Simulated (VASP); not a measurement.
# Electron bands of PbTe, by element

PbTe, cubic, space group Fm3̄m (No. 225), with a = 6.462 Å. A TB-mBJ calculation by VASP (a plane-wave cutoff of 350 eV and 6 × 6 × 6 k-points). The size of the dots shows how much of each state lies on each element, as shares of the weight projected on atoms.

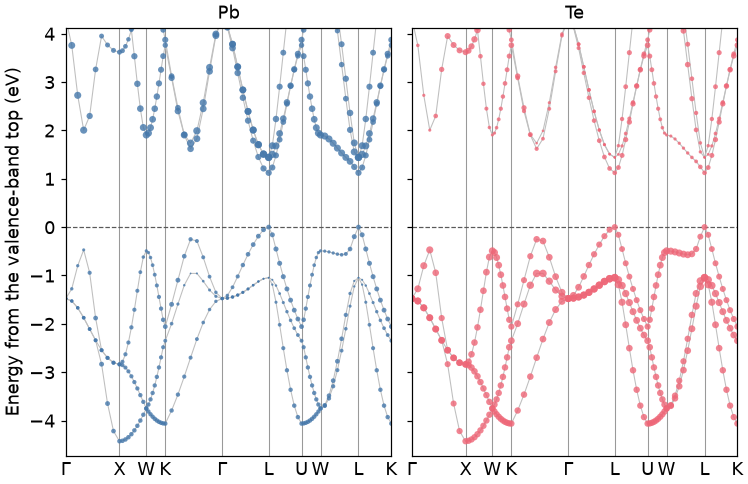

At the valence-band top, at L, 61 % of the weight lies on Te and 39 % on Pb. At the conduction-band bottom, at L, 64 % of the weight lies on Pb and 36 % on Te. Both band edges lie at L on this path. The gap is 1.12 eV and direct on this path, to within 0.01 eV. The run leaves out spin–orbit coupling, which for Pb and Te splits and shifts bands noticeably.

Measured cost: 34 s on 4 MPI ranks of AMD EPYC 9R14 (Zen 4), shared host (VASP, SCF and bands, TB-mBJ, TePb, 2 atoms, k-mesh 6×6×6, cutoff 350 eV).
